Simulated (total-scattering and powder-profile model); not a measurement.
# CaTiO₃: how vibrations blur the distances

CaTiO₃ in the trigonal space group R3̄, with a = 5.341 Å and c = 15.174 Å (computed by DFT). G(r) was computed for neutrons from the same positions with three strengths of thermal motion, and cut at Q = 40 Å⁻¹.

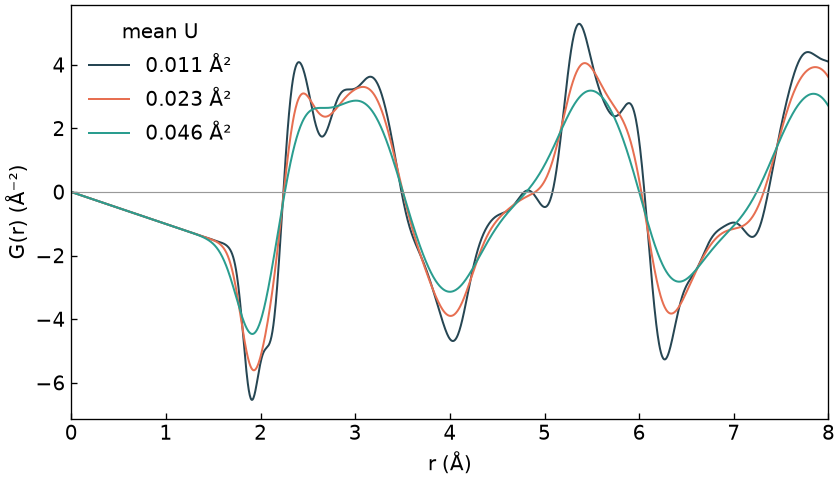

The highest peak shown, at 5.37 Å, sinks from 5.3 to 3.2 Å⁻² as the mean square displacement of the atoms (along one direction) goes from 0.011 to 0.046 Å². A pair's distance spreads by the displacements of both atoms, so its peak has the variance Uᵢ + Uⱼ; the number of pairs, and with it the area, stays. The model lets near neighbours move partly together, which keeps the first peaks sharper than the far ones. Whether CaTiO₃ takes this structure at room conditions isn't tested here.
